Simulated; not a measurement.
**Rh²⁺: atomic calculation**

- system: the Rh²⁺ ion in the configuration [Ar] 3d10 4s2 4p5 4d8 (high spin).
- method: scalar-relativistic Kohn-Sham, r2SCAN, spin-polarised, spherical densities, finite nucleus (the in-house radial solver)

**Input file**
```
Z 45
configuration [Ar] 3d10 4s2 4p5 4d8
relativity scalar-relativistic
functional r2scan,r2scan
spin polarised
nucleus finite rms 4.4945 fm
c 137.035999084
```

Energies in input and log are in hartree, lengths in bohr (the nuclear radius in fm).

**Log**
```
1s      1   1.0000        -849.30833873
2s      1   1.0000        -124.37684351
2p      1   3.0000        -111.46103757
3s      1   1.0000         -23.15343944
3p      1   3.0000         -18.87106366
3d      1   5.0000         -12.04197777
4s      1   1.0000          -4.00321405
4p      1   3.0000          -2.78392295
4d      1   5.0000          -1.03439240
1s      2   1.0000        -849.29671693
2s      2   1.0000        -124.35454910
2p      2   3.0000        -111.43785156
3s      2   1.0000         -23.14129121
3p      2   3.0000         -18.85459468
3d      2   5.0000         -12.01648417
4s      2   1.0000          -3.87008218
4p      2   2.0000          -2.65297840
4d      2   3.0000          -0.92510165
Etot -4782.056188901637
Ekin 4952.669332092155
Encl -11506.988705151765
Eh 1910.5538537700904
Exc -138.29066961211691
err 1.6612755434092514e-06
it 12
```

**Orbitals**

| orbital | occupation | energy (eV) | ⟨r⟩ (bohr) | outer maximum (bohr) |
| --- | --- | --- | --- | --- |
| 1s up | 1 | −23110.9 | 0.03263 | 0.0212 |
| 1s down | 1 | −23110.5 | 0.03263 | 0.0212 |
| 2s up | 1 | −3384.5 | 0.1418 | 0.120 |
| 2s down | 1 | −3383.9 | 0.1418 | 0.120 |
| 2p up | 3 | −3033.0 | 0.1237 | 0.0958 |
| 2p down | 3 | −3032.4 | 0.1237 | 0.0958 |
| 3s up | 1 | −630.037 | 0.3896 | 0.351 |
| 3s down | 1 | −629.707 | 0.3897 | 0.351 |
| 3p up | 3 | −513.508 | 0.3898 | 0.344 |
| 3p down | 3 | −513.060 | 0.3898 | 0.344 |
| 3d up | 5 | −327.679 | 0.3703 | 0.292 |
| 3d down | 5 | −326.985 | 0.3702 | 0.292 |
| 4s up | 1 | −108.933 | 0.9781 | 0.882 |
| 4s down | 1 | −105.310 | 0.9784 | 0.880 |
| 4p up | 3 | −75.754 | 1.071 | 0.942 |
| 4p down | 2 | −72.191 | 1.074 | 0.941 |
| 4d up | 5 | −28.147 | 1.397 | 1.11 |
| 4d down | 3 | −25.173 | 1.441 | 1.12 |

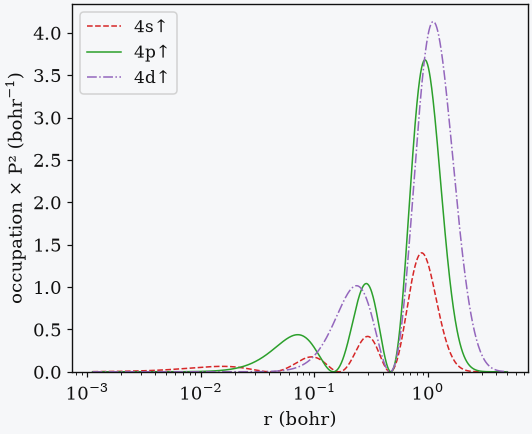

Fig. 1: The radial probability densities P² of 4d up, 4s up and 4p up, each times its occupation. 4s up: outer maximum at 0.882 bohr, ⟨r⟩ = 0.978 bohr, 3 nodes, eigenvalue −108.9 eV; 4p up: outer maximum at 0.942 bohr, ⟨r⟩ = 1.07 bohr, 2 nodes, eigenvalue −75.8 eV; 4d up: outer maximum at 1.11 bohr, ⟨r⟩ = 1.40 bohr, 1 node, eigenvalue −28.1 eV.

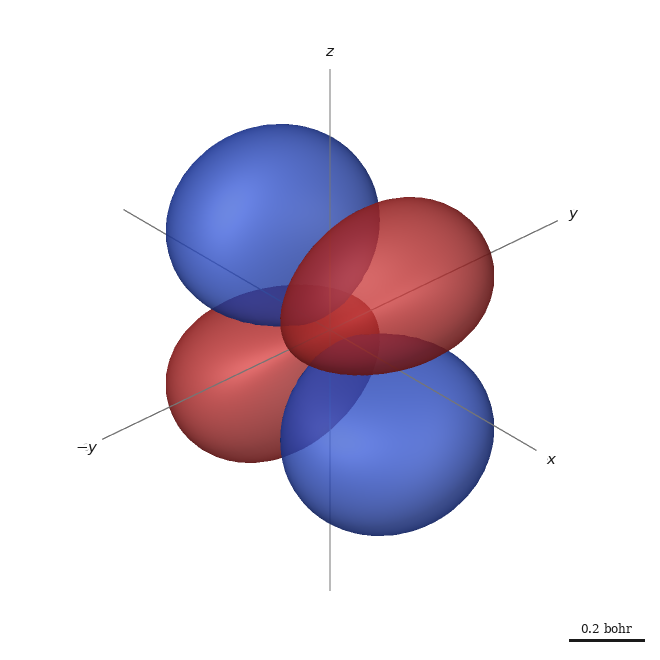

Fig. 2: One occupied orbital of down spin is shown. The surface of constant |ψ| that holds about 80 % of the electron is drawn, red where ψ is positive and blue where it is negative. The radial function comes from the spherical calculation and is multiplied by a real spherical harmonic; the overall sign is chosen so that the largest lobe of P(r) is positive; at the scalar-relativistic level it is the large component. It is 3d(xz) of down spin. It has the nodal planes xy and yz and no radial node. The maximum of P² lies at 0.292 bohr, ⟨r⟩ = 0.370 bohr, 90 % of the charge lies within 0.587 bohr, and the eigenvalue is −327.0 eV, with 5 electrons in the shell for this spin.

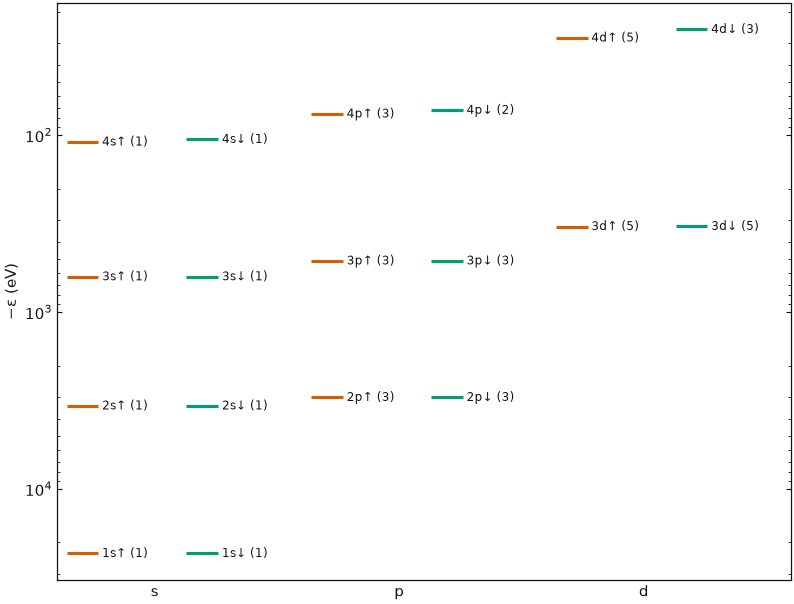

Fig. 3: All occupied levels, on a logarithmic scale of binding energy, are drawn by angular momentum (occupations in brackets, up spins at the left of each column and down spins at the right). The highest occupied level is 4d down at −25.2 eV. The highest 4 occupied levels, from the top down, are 4d down (−25.2 eV), 4d up (−28.1 eV), 4p down (−72.2 eV), 4p up (−75.8 eV). The largest exchange splitting (down less up) among the shells drawn in both spins is that of 4s, 3.62 eV.

**Key numbers**

```tsv
quantity	value
outcome	converged
total energy	−4782.0562 hartree
kinetic energy	4952.6693 hartree
electron–nucleus energy	−11506.9887 hartree
Hartree energy	1910.5539 hartree
exchange–correlation energy	−138.290670 hartree
radius at density 0.001 e/bohr³	3.40 bohr
SCF iterations	12
hardware	1 CPU thread, shared host
```

Time and hardware: the run behind this needed 0.23 s (wall time) on one thread (processor not recorded).
